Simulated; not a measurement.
# CH7N3W: one molecule under many settings, part 2 of 2

Gaussian basis; the settings change from run to run.

## (6) wB97X-V/x2c-TZVPPall

in.yaml

```yaml
crystal:
  periodic: [false, false, false]
  atoms:
    - {symbol: C, position_ang: [-1.553837, 0.689879, 0.448530]}
    - {symbol: W, position_ang: [0.405675, -0.023282, 0.014020]}
    - {symbol: N, position_ang: [1.030360, -0.563509, 1.562826]}
    - {symbol: N, position_ang: [1.219210, 1.347084, -0.721598]}
    - {symbol: N, position_ang: [0.280429, -1.511637, -1.241168]}
    - {symbol: H, position_ang: [-2.151996, -0.108725, 0.895858]}
    - {symbol: H, position_ang: [-1.518205, 1.526019, 1.150254]}
    - {symbol: H, position_ang: [-2.039415, 1.032318, -0.469423]}
    - {symbol: H, position_ang: [1.649671, -0.566768, 2.357582]}
    - {symbol: H, position_ang: [1.910922, 2.075370, -0.801201]}
    - {symbol: H, position_ang: [0.330955, -2.479955, -0.962162]}
    - {symbol: H, position_ang: [0.436231, -1.416785, -2.233517]}
basis:
  gaussian: {orbitals: x2c-TZVPPall}
hamiltonian: {xc: {name: wB97X-V}}
```

On the command line:

```bash
dft run in.yaml --threads 4 --pin off --events-out ev --progress --plain --max-ram 11315MiB
```

Log:

```text
Functional definition: wB97X-V
  name "wB97X-V"
  cite "Mardirossian & Head-Gordon, Phys. Chem. Chem. Phys. 16, 9904 (2014) doi:10.1039/C3CP54374A"
  cite "Becke, J. Chem. Phys. 107, 8554 (1997) doi:10.1063/1.475007"
  cite "Vydrov & Van Voorhis, J. Chem. Phys. 133, 244103 (2010) doi:10.1063/1.3521275"
  parameter omega = 0.3/bohr
  parameter cx = 0.167
  parameter cx1 = 0.603
  parameter cx2 = 1.194
  parameter css0 = 0.556
  parameter css1 = -0.257
  parameter cos0 = 1.219
  parameter cos1 = -1.850
  parameter b = 6.0
  parameter c = 0.01
  exchange = spin_sum(e_x_unif_sr(omega)*poly(b97_u_x, 1 - cx, cx1, cx2)) + cx*exact_x_sr(omega) + exact_x_lr(omega)
  correlation = spin_sum(e_c_pw_same_spin*poly(b97_u_same, css0, css1))
      + integral(e_c_pw_opposite_spin*poly(b97_u_opposite, cos0, cos1)) + vv10(b, c)
1969 factors; their error is unknown
373 factors; integrals over basis functions are off by at most 1.9e-5 eV
mean field evaluation 1: about -444952.7021 eV, gradient 1.0e2 eV
mean field evaluation 2: about -444919.1169 eV, gradient 1.9e2 eV
mean field evaluation 4: about -444969.2105 eV, gradient 5.3e0 eV
mean field evaluation 8: about -444969.2476 eV, gradient 2.5e-1 eV
mean field evaluation 16: about -444969.6350 eV, gradient 9.8e-4 eV
mean field -444969.63498561 eV, -16352.3324744698 hartree, gradient 1.1e-5 eV, S^2 0.000000; 0 other end points of the search recorded, 0 dependent functions left out
reference -444969.63498236 eV, -16352.3324743505 hartree; 54, 54 occupied and 265, 265 virtual orbitals, 1969 factors
Total energy: -444969.63498236 eV, -16352.3324743505 hartree
Relativity: scalar
```

It took 19 s on 4 threads of Arm Neoverse V2, shared host; peak memory 1.5 GiB.

## (7) PBE0-DH/def2-SVPD

This run has multiplicity 3.

in.yaml, as its differences from that of step 6:

```diff
@@ -16,3 +16,4 @@
 basis:
-  gaussian: {orbitals: x2c-TZVPPall}
-hamiltonian: {xc: {name: wB97X-V}}
+  gaussian: {orbitals: def2-SVPD}
+magnetization: {spin_polarized: true, initial_magnetization: 2}
+hamiltonian: {xc: {name: PBE0-DH}}
```

Launched as before.

Log:

```text
Functional definition: PBE0-DH
  name "PBE0-DH"
  cite "Brémond & Adamo, J. Chem. Phys. 135, 024106 (2011) doi:10.1063/1.3604569"
  cite "Perdew, Burke & Ernzerhof, Phys. Rev. Lett. 77, 3865 (1996) doi:10.1103/PhysRevLett.77.3865"
  parameter a = 1/2
  parameter c = 1/8
  exchange = (1 - a)*pbe_x + a*exact_x
  correlation = (1 - c)*pbe_c + c*(mp2_os + mp2_ss)
1657 factors; integrals over basis functions are off by at most 1.2e-3 eV
mean field evaluation 1: about -7417.0417 eV, gradient 4.8e1 eV
mean field evaluation 2: about -7417.2471 eV, gradient 4.8e1 eV
mean field evaluation 4: about -7425.9063 eV, gradient 1.3e1 eV
mean field evaluation 8: about -7426.7776 eV, gradient 7.7e-1 eV
mean field evaluation 16: about -7426.8213 eV, gradient 1.7e-1 eV
mean field evaluation 32: about -7426.8304 eV, gradient 3.6e-3 eV
mean field evaluation 64: about -7426.9140 eV, gradient 6.6e-8 eV
mean field evaluation 96: about -7426.9137 eV, gradient 6.9e-2 eV
mean field -7426.91400624 eV, -272.9340555864 hartree, gradient 2.2e-7 eV, S^2 2.010669; 6 other end points of the search recorded, 0 dependent functions left out
4 core orbitals not correlated: weight in the atoms' cores, before any rotation towards them, 1.000 or more for the frozen orbitals, at most 0.000 for the correlated occupied ones
reference -7426.91403969 eV, -272.9340568155 hartree; 21, 19 occupied and 146, 148 virtual orbitals, 1657 factors
second order -35.51021974 eV of doubles, -0.00000000 eV of singles
Total energy: -7431.35281716 eV, -273.0971788787 hartree
```

Wall time 42 s (4 threads of Arm Neoverse V2, shared host); peak memory 0.73 GiB.

⟨S²⟩ 2.011.

## (8) revPBE0/def2-TZVP

Options: density fitting with def2-universal-jkfit, D4 dispersion.

in.yaml, as its differences from that of step 7:

```diff
@@ -16,4 +16,4 @@
 basis:
-  gaussian: {orbitals: def2-SVPD}
-magnetization: {spin_polarized: true, initial_magnetization: 2}
-hamiltonian: {xc: {name: PBE0-DH}}
+  gaussian: {orbitals: def2-TZVP, fitting: {mean_field: def2-universal-jkfit}}
+hamiltonian: {xc: {name: revPBE0}, dispersion: d4}
+output: {forces: true}
```

Same command.

Log:

```text
Functional definition: revPBE0
  name "revPBE0"
  cite "Zhang & Yang, Phys. Rev. Lett. 80, 890 (1998) doi:10.1103/PhysRevLett.80.890"
  cite "Adamo & Barone, J. Chem. Phys. 110, 6158 (1999) doi:10.1063/1.478522"
  cite "Perdew, Burke & Ernzerhof, Phys. Rev. Lett. 77, 3865 (1996) doi:10.1103/PhysRevLett.77.3865"
  parameter a = 0.25
  parameter kappa = 1.245
  parameter beta = 0.06672455060314922
  exchange = (1 - a)*pbe_x(kappa = kappa, mu = beta*pi^2/3) + a*exact_x
  correlation = pbe_c(beta = beta)
659 factors; integrals over basis functions are off by at most 4.2e-1 eV
mean field evaluation 1: about -7425.4760 eV, gradient 1.1e2 eV
mean field evaluation 2: about -7326.4816 eV, gradient 2.4e2 eV
mean field evaluation 4: about -7448.6371 eV, gradient 1.8e1 eV
mean field evaluation 8: about -7449.2967 eV, gradient 1.8e-1 eV
mean field evaluation 16: about -7449.2937 eV, gradient 3.7e-5 eV
mean field -7449.29367916 eV, -273.7564933967 hartree, gradient 3.7e-5 eV, S^2 0.000000; 0 other end points of the search recorded, 0 dependent functions left out
the calculation of the forces begins
reference -7449.29372154 eV, -273.7564949538 hartree; 24, 24 occupied and 182, 182 virtual orbitals, 659 factors
Total energy: -7449.93142475 eV, -273.7799301146 hartree
Atom 0 at    -1.553837     0.689879     0.448530 Å, force    -0.024088     0.013953     0.009287 eV/Å
Atom 1 at     0.405675    -0.023282     0.014020 Å, force     0.030964     0.018476     0.018571 eV/Å
Atom 2 at     1.030360    -0.563509     1.562826 Å, force     0.010920    -0.015411     0.034266 eV/Å
Atom 3 at     1.219210     1.347084    -0.721598 Å, force     0.015711     0.030433    -0.019880 eV/Å
Atom 4 at     0.280429    -1.511637    -1.241168 Å, force    -0.011503    -0.043982    -0.037357 eV/Å
Atom 5 at    -2.151996    -0.108725     0.895858 Å, force    -0.010182    -0.014173     0.006211 eV/Å
Atom 6 at    -1.518205     1.526019     1.150254 Å, force     0.002245     0.011179     0.009636 eV/Å
Atom 7 at    -2.039415     1.032318    -0.469423 Å, force    -0.008231     0.004316    -0.015769 eV/Å
Atom 8 at     1.649671    -0.566768     2.357582 Å, force    -0.005196     0.004293    -0.010731 eV/Å
Atom 9 at     1.910922     2.075370    -0.801201 Å, force    -0.006586    -0.009328     0.005314 eV/Å
Atom 10 at     0.330955    -2.479955    -0.962162 Å, force     0.003698     0.007408    -0.008551 eV/Å
Atom 11 at     0.436231    -1.416785    -2.233517 Å, force     0.002248    -0.007165     0.009003 eV/Å
Dipole moment:     0.155920    -0.203420    -0.157102 e Å
```

Wall time 2.2 s (4 threads of Arm Neoverse V2, shared host); peak memory 0.33 GiB.

Largest force 0.059 eV/Å, dipole 1.44 D.

## (9) RPBE/ANO-RCC-VTZP

in.yaml, as its differences from that of step 8:

```diff
@@ -16,4 +16,4 @@
 basis:
-  gaussian: {orbitals: def2-TZVP, fitting: {mean_field: def2-universal-jkfit}}
-hamiltonian: {xc: {name: revPBE0}, dispersion: d4}
+  gaussian: {orbitals: ANO-RCC-VTZP}
+hamiltonian: {xc: {name: RPBE}}
 output: {forces: true}
```

Launched as before.

Log:

```text
Functional definition: RPBE
  name "RPBE"
  cite "Hammer, Hansen & Nørskov, Phys. Rev. B 59, 7413 (1999) doi:10.1103/PhysRevB.59.7413"
  cite "Perdew, Burke & Ernzerhof, Phys. Rev. Lett. 77, 3865 (1996) doi:10.1103/PhysRevLett.77.3865"
  parameter kappa = 0.804
  parameter beta = 0.06672455060314922
  exchange = rpbe_x(kappa = kappa, mu = beta*pi^2/3)
  correlation = pbe_c(beta = beta)
2313 factors; their error is unknown
mean field evaluation 1: about -444949.0512 eV, gradient 1.5e2 eV
mean field evaluation 2: about -444704.8796 eV, gradient 4.1e2 eV
mean field evaluation 4: about -444985.2668 eV, gradient 4.1e1 eV
mean field evaluation 8: about -444987.9355 eV, gradient 9.3e-1 eV
mean field evaluation 16: about -444987.8973 eV, gradient 3.5e-3 eV
mean field -444987.89726478 eV, -16353.0036008506 hartree, gradient 6.7e-5 eV, S^2 0.000000; 0 other end points of the search recorded, 0 dependent functions left out
the calculation of the forces begins
reference -444987.89733170 eV, -16353.0036033100 hartree; 54, 54 occupied and 268, 268 virtual orbitals, 2313 factors
Total energy: -444987.89733170 eV, -16353.0036033100 hartree
Relativity: scalar
Atom 0 at    -1.553837     0.689879     0.448530 Å, force     0.029616    -0.007607    -0.004284 eV/Å
Atom 1 at     0.405675    -0.023282     0.014020 Å, force    -0.281047    -0.106658    -0.111892 eV/Å
Atom 2 at     1.030360    -0.563509     1.562826 Å, force    -0.009199    -0.244944     0.336728 eV/Å
Atom 3 at     1.219210     1.347084    -0.721598 Å, force     0.043633     0.287229    -0.299042 eV/Å
Atom 4 at     0.280429    -1.511637    -1.241168 Å, force    -0.113784     0.048561     0.031538 eV/Å
Atom 5 at    -2.151996    -0.108725     0.895858 Å, force    -0.147966    -0.164207     0.102857 eV/Å
Atom 6 at    -1.518205     1.526019     1.150254 Å, force    -0.018584     0.188553     0.156153 eV/Å
Atom 7 at    -2.039415     1.032318    -0.469423 Å, force    -0.123443     0.083064    -0.192859 eV/Å
Atom 8 at     1.649671    -0.566768     2.357582 Å, force     0.251134     0.014458     0.290498 eV/Å
Atom 9 at     1.910922     2.075370    -0.801201 Å, force     0.276084     0.267007    -0.011581 eV/Å
Atom 10 at     0.330955    -2.479955    -0.962162 Å, force     0.029076    -0.361540     0.064705 eV/Å
Atom 11 at     0.436231    -1.416785    -2.233517 Å, force     0.064479    -0.003916    -0.362821 eV/Å
Dipole moment:     0.146035    -0.202666    -0.157300 e Å
```

Wall time 14 s (4 threads of Arm Neoverse V2, shared host); peak memory 1.1 GiB.

Largest force 0.417 eV/Å, dipole 1.42 D.

## (10) The runs in one table

| level | charge | multiplicity | geometry | functions | energy (eV) | time |
| --- | --- | --- | --- | --- | --- | --- |
| r2SCAN50/x2c-TZVPPall | 0 | 1 | relaxed | 319 | -444958.219 | 54 s |
| wB97X/x2c-TZVPPall | 1 | 2 | shaken | 319 | -444985.859 | 2.5 min |
| PBE-QIDH/def2-SVPD | 0 | 1 | shaken | 171 | -7423.139 | 5.5 s |
| SVWN5/def2-SVPD | 0 | 1 | relaxed | 171 | -7395.841 | 1.3 s |
| wB97X-V/x2c-TZVPPall | 0 | 1 | relaxed | 319 | -444969.635 | 19 s |
| PBE0-DH/def2-SVPD | 0 | 3 | relaxed | 171 | -7431.353 | 42 s |
| revPBE0/def2-TZVP | 0 | 1 | relaxed | 206 | -7449.931 | 2.2 s |
| RPBE/ANO-RCC-VTZP | 0 | 1 | relaxed | 322 | -444987.897 | 14 s |

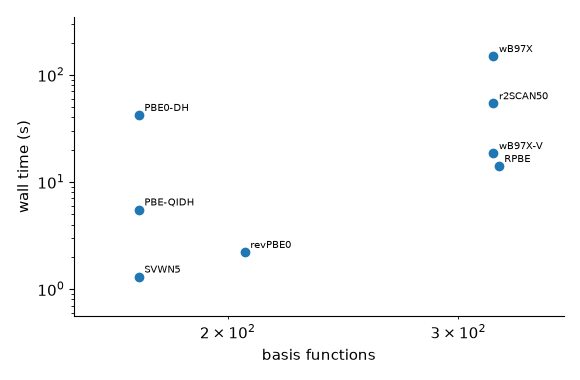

Wall time against the number of basis functions (shared host).

## (11) Outcome

This closing draws on all 2 parts.

| quantity | value |
| --- | --- |
| runs | 8 |
| quickest | SVWN5/def2-SVPD, 1.3 s |
| slowest | wB97X/x2c-TZVPPall, 2.5 min |
| spread of total energies, same state and geometry | 437592.1 eV |
| dipole, same state and geometry | 1.35 to 1.44 D |

What this shows: wB97X/x2c-TZVPPall took 115 times as long as SVWN5/def2-SVPD. The jobs differ in tasks and options as well as level. The totals spread over 437592 eV; they can't be compared across methods or bases. Some of these runs are scalar-relativistic and others not, which shifts the totals of all-electron atoms past neon by several eV an atom and more; core potentials, where a basis has them, take the core out of the total altogether. At the PBE0-D4/def2-TZVP geometry and in the same state, the sound runs without point charges leave forces up to 1.07 eV/Å (r2SCAN50/x2c-TZVPPall). At that geometry and state the dipole changes by 7 % between the lowest and highest value.
